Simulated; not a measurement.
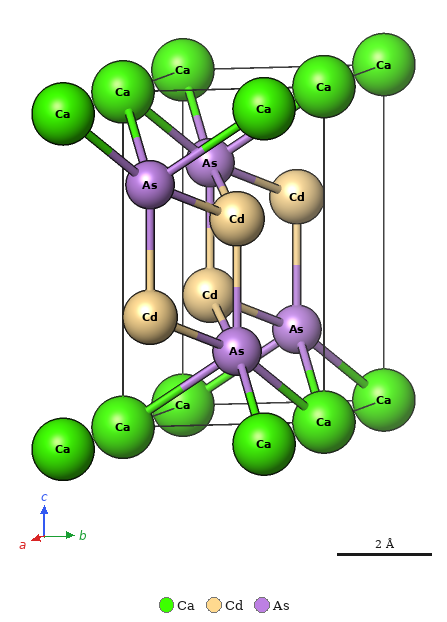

Figure 1. The structure (ball-and-stick view of the cell of the calculation, repeated 2 × 1 × 1, seen slightly off an axis). An atom can appear more than once, as a periodic image. Near neighbours in the periodic cell (some may lie outside the picture): Ca has 6 As at 3.06 Å; Cd has 4 As at 2.70 to 2.84 Å; As has 3 Ca at 3.06 Å and 4 Cd at 2.70 to 2.84 Å.

## Single-point calculation, with input and output: CaCd$_{2}$As$_{2}$

- system: CaCd$_{2}$As$_{2}$ (5 atoms in the cell)
- method: DFT PBE, scalar-relativistic, plane waves, PAW, no spin polarisation

The structure derives from an entry of the Crystallography Open Database. Figures and captions count atoms from 1; the log counts them from 0 in places.

**Input**
```yaml
crystal:
  lattice:
    - [4.391, 0.0, 0.0]
    - [-2.1955, 3.802717548, 0.0]
    - [0.0, 0.0, 7.184]
  atoms:
    - { symbol: Ca, position: [0.0, 0.0, 0.0] }
    - { symbol: Cd, position: [0.3333333333, 0.6666666667, 0.6331] }
    - { symbol: Cd, position: [0.6666666667, 0.3333333333, 0.3669] }
    - { symbol: As, position: [0.3333333333, 0.6666666667, 0.2382] }
    - { symbol: As, position: [0.6666666667, 0.3333333333, 0.7618] }
basis:
  ecutwfc: 420
  fft_grid_basis: typed
kpoints:
  mp_grid: { grid: [9, 9, 6] }
hamiltonian:
  xc: pbe
  pseudopotentials: { kind: paw }
scf:
  occupations: { method: gaussian, width: 0.05 }
  n_extra_bands: 6
output:
  forces: true
  stress: false
  eigenvalues: true
  bader: false
  write_density: false
  volumetric_format: npy
  band_densities:
    - { e_range: [-0.75, -0.14] }
    - { e_range: [0.13, 0.74] }
    - { e_range: [-5.26, -3.49] }
    - { e_range: [-3.49, -1.75] }
    - { e_range: [-9.23, -8.14] }
    - { e_range: [-11.72, -10.99] }
    - { e_range: [-22.44, -22.32] }
  dos:
    e_range: [-30, 8]
    de: 0.02
    method: { smearing: { sigma: 0.03, scheme: gaussian } }
    projected: { site_lists: { As: [As], Ca: [Ca], Cd: [Cd] } }
checkpoint:
  read: start.run
  write: ck
  compress: false
  write_wavefunctions: false
  write_every: 100000
```

Hardware: 2 threads of Arm Neoverse N1, 98 GiB of memory available, shared host.

Launched with:
```bash
dft run input.yaml --threads 2 --pin off --max-ram 4096MiB --backend cpu --events-out ev --progress --plain --runs-dir out
```

**Log**
```
scf.n_extra_bands = 6 over 40 filled bands (N_el = 80.0): the run solves 46 bands
Engine: dft, aarch64-unknown-linux-gnu
Pseudopotentials: kind: paw
Pseudopotential: Ca, paw, valence charge 10, recommended cutoff 420 eV (normal), Ca.paw
Pseudopotential: Cd, paw, valence charge 20, recommended cutoff 420 eV (normal), Cd.paw
Pseudopotential: As, paw, valence charge 15, recommended cutoff 420 eV (normal), As.paw
Functional definition: PBE
  parameter kappa = 0.804
  parameter beta = 0.06672455060314922
  exchange = pbe_x(kappa = kappa, mu = beta*pi^2/3)
  correlation = pbe_c(beta = beta)
Crystal: 5 atoms, lattice volume = 119.957 Å³
Basis set: ecut = 420 eV, 2335 PW (Γ), exchange–correlation on 60×60×100 points (8 copies of the dense FFT grid, shifted against one another)
Bands: 46, of which v1, the nominal top of the filled ones, is band 40 counted from 1 (39 counted from 0)
Symmetry: 12 space group operations
Space group: P-3m1 (ITA 164), of the structure as read, at distance tolerance 4.9e-5 Å
k-points: 62 of 486
Non-local potential: Ca, projectors of the file, l = 0: 3, l = 1: 2, l = 2: 2
Non-local potential: Cd, projectors of the file, l = 0: 3, l = 1: 2, l = 2: 2, l = 3: 1
Non-local potential: As, projectors of the file, l = 0: 2, l = 1: 2, l = 2: 3, l = 3: 1
PAW form: soft (Blöchl's): semilocal exchange-correlation on the pseudo side does not see the compensation charge
PAW one-centre angular grid: Ca, 110 points (default); XC on 64 Gauss nodes
PAW one-centre angular grid: Cd, 590 points (default); XC on 64 Gauss nodes
PAW one-centre angular grid: As, 590 points (default); XC on 64 Gauss nodes
Initial density: read from a saved state, or passed on in memory by an earlier SCF of this step, an earlier step, the calling program or the single point that the run made first
Stability of the state it starts from, as read at its close in the unpolarized treatment: not read negative (Ritz values of 1 − χ₀K, real part plus size of imaginary part, from 0.97 to 1.4, by its mixing steps under the symmetry group of the SCF that read it)
Initial wavefunctions: pseudopotential atomic-orbital guess
Functional: x = pbe(κ = 0.804, μ = 0.2195149727645171), c = pbe(β = 0.06672455060314922)
iter 1 solved again at ethr=1.30e-7 eV; its pass at ethr=3.10e-3 eV (dr2=1.04e-4 eV) is discarded
SCF iter   1: F=—  HF=-28041.014702 eV  |F-HF|=—  |Δ(HF+E_count)|=         —  Δρ=4.22e-6  dr2=3.84e-8  ethr=1.30e-7  ⟨swp⟩=3.0  Hψ=18267  notcnv=0
eigensolver tolerance schedule: the retry pair's looser diagonalisation over-reported the residual by 2700.26 of it (diagonalisation noise at 0.13 of the residual, at the tolerance the schedule requests for it); recorded, not acted on — ethr = c·dr2/N_el stays at c = 1.0e-1
preconditioner: auto → Resta (q_TF=auto, 2.550 Å⁻¹)  ε∞=4.4  [insulator: Δε(μ)=0.293 eV  Ē_g=11.938 eV  σ=0.050 eV  W_gap=1.00  n_scr=34 (ndim 8)  ℏωp=22.0 eV  f_vac=0.039  D(μ)=0.00/eV (n_scr^D=0)  ε∞_Penn≈4.4]
SCF iter   2: F=—  HF=-28041.014699 eV  |F-HF|=—  |Δ(HF+E_count)|=   2.92e-6  Δρ=2.86e-6  dr2=1.84e-8  ethr=4.80e-11  ⟨swp⟩=7.1  Hψ=12346  notcnv=0
SCF iter   3: F=-28041.014699 eV  HF=-28041.014699 eV  |F-HF|=1.20e-8  |Δ(HF+E_count)|=   2.12e-8  Δρ=1.75e-6  dr2=7.37e-9  ethr=2.30e-11  ⟨swp⟩=2.0  Hψ=8404  notcnv=0
SCF 1 converged in 3 iterations: F = -28041.014699 eV  dr2 = 7.37e-9
  greatest PAW one-centre occupation: 1.000 electrons in one spin orbital (limit 2), on the Cd atom at site 2 (counted from 0), in its partial waves of l = 0
NSCF: frozen V_eff on 4 k-points
SCF converged after 3 iterations
Free energy (F): -28041.014699 eV
Harris-Foulkes:  -28041.014699 eV  (|F-HF|=1.20e-8)
Internal energy: -28041.014699 eV  (E = F + TS)
E sigma→0 (E₀):  -28041.014699 eV
Entropy (-TS):   -0.000000 eV (-0.000 meV/atom)
Fermi energy:    10.649403 eV
--- Per-component energies (eV) ---
  E_band       = -1501.522639
  E_kinetic    = 1495.658747
  E_local      = -11723.842842  (includes V_loc(G=0)·N_el)
  E_nonlocal   = -1211.923106
  E_hartree    = 5696.745518
  E_xc         = -651.215376
  E_vxc        = -775.858150  (∫ρ·V_xc dr)
  E_paw        = -12694.248286  (= ΣΔE_a)
  E_vpaw       = -679.050005  (= ΣTr[D̂ρ^β])
  E_aug_tail   = 0.000038  (compensation charges beyond the density's cutoff)
  E_ewald      = -8952.189392
  E_smearing   = -0.000000  (= −TS)
  E_closure    = 0.000000  (closes the sum)
  Σ components = -28041.014699   (vs F -28041.014699, Δ=0.00e0)
--- Forces (eV/Å), atoms counted from 1 ---
  atom   1  Ca     0.00000000    -0.00000000     0.00000000
  atom   2  Cd    -0.00000000     0.00000000     0.03134295
  atom   3  Cd     0.00000000    -0.00000000    -0.03134295
  atom   4  As     0.00000000     0.00000000    -0.22126529
  atom   5  As    -0.00000000    -0.00000000     0.22126529
  max |Σ_I F_I| component: 1.62e-17 eV/Å
--- Band table (eV; the first three rows and the last of 62) ---
  k-point 0: bands = ["-92.2575", "-92.2565", "-53.3220", "-53.3209", "-53.3209", "-53.3148", "-53.3146", "-53.3146", "-30.7050", "-24.5036", "-24.5036", "-24.5036", "-24.5036", "-24.5009", "-24.5008", "-24.4945", "-24.4945", "-24.4942", "-24.4942", "-11.7587", "-11.7003", "-11.7003", "-1.0394", "-0.4455", "1.4542", "1.4542", "1.4684", "1.4684", "1.8148", "1.8148", "1.9486", "2.0189", "2.1136", "2.1136", "5.4078", "9.2147", "9.2147", "10.2832", "10.5001", "10.5001", "10.7931", "11.2977", "12.8071", "13.0615", "13.0615", "14.0353"]
  k-point 1: bands = ["-92.2575", "-92.2565", "-53.3220", "-53.3209", "-53.3209", "-53.3148", "-53.3146", "-53.3146", "-30.7050", "-24.5036", "-24.5036", "-24.5036", "-24.5036", "-24.5009", "-24.5008", "-24.4945", "-24.4945", "-24.4943", "-24.4943", "-11.7587", "-11.7003", "-11.7003", "-0.9976", "-0.4803", "1.4527", "1.4527", "1.4691", "1.4691", "1.8164", "1.8164", "1.9081", "1.9851", "2.1125", "2.1125", "5.6119", "9.2748", "9.2748", "9.6216", "10.3826", "10.3826", "11.0268", "11.6634", "12.9412", "13.1063", "13.1063", "14.0794"]
  k-point 2: bands = ["-92.2575", "-92.2565", "-53.3220", "-53.3209", "-53.3209", "-53.3148", "-53.3146", "-53.3146", "-30.7050", "-24.5037", "-24.5037", "-24.5035", "-24.5035", "-24.5009", "-24.5008", "-24.4945", "-24.4945", "-24.4943", "-24.4943", "-11.7588", "-11.7003", "-11.7003", "-0.8834", "-0.5810", "1.4498", "1.4498", "1.4704", "1.4704", "1.7866", "1.8196", "1.8196", "1.9716", "2.1104", "2.1104", "6.0802", "8.8158", "9.4416", "9.4416", "10.1128", "10.1128", "11.1150", "12.0163", "13.1349", "13.1349", "13.5395", "14.3448"]
  k-point 61: bands = ["-92.2570", "-92.2570", "-53.3224", "-53.3224", "-53.3218", "-53.3139", "-53.3139", "-53.3139", "-30.7027", "-24.5037", "-24.5037", "-24.5036", "-24.5033", "-24.5006", "-24.5006", "-24.4943", "-24.4942", "-24.4942", "-24.4942", "-11.7461", "-11.7313", "-11.7313", "-0.3703", "-0.3703", "1.5200", "1.6519", "1.6937", "1.6937", "1.7744", "1.8524", "1.8524", "2.0158", "2.4517", "2.4517", "5.7294", "5.7294", "7.0903", "7.7749", "8.9211", "8.9211", "12.3992", "12.3992", "13.7914", "14.2809", "14.2809", "14.6123"]
--- Band densities, each state counted as filled ---
  window                                       electrons  max residual (eV)  cut levels
  e_range: [-0.75, -0.14]                       0.325103             8.9e-7           0
  e_range: [0.13, 0.74]                         0.028807             9.0e-7           0
  e_range: [-5.26, -3.49]                       3.728395             2.1e-6           0
  e_range: [-3.49, -1.75]                       4.835391             1.4e-6           0
  e_range: [-9.23, -8.14]                      20.000000             9.8e-7           0
  e_range: [-11.72, -10.99]                     4.000000             8.3e-7           0
  e_range: [-22.44, -22.32]                     6.000000             1.2e-6           0
```

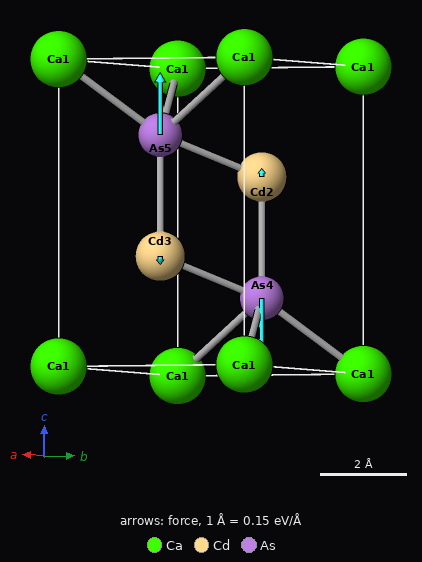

Figure 2. Forces on the atoms as teal arrows (ball-and-stick view of the cell of the calculation, seen at an oblique angle; atoms are numbered from 1 in the order of the input). The largest act on As4, As5 (0.22 eV/Å). The geometry is not a stationary point of this energy.

**Results in brief**

| quantity | value |
| --- | --- |
| outcome | converged |
| space group (tolerance 0.01 Å) | P-3m1 (164) |
| electrons treated | 80 |
| free energy | −28041.0147 eV |
| Fermi energy | 10.649 eV |
| gap on the k-point mesh | 0.29 eV |
| largest force (length of the vector) | 0.221 eV/Å |
| wall time | 19 s (CPU time 37 s) |
| peak memory | 0.54 GiB |
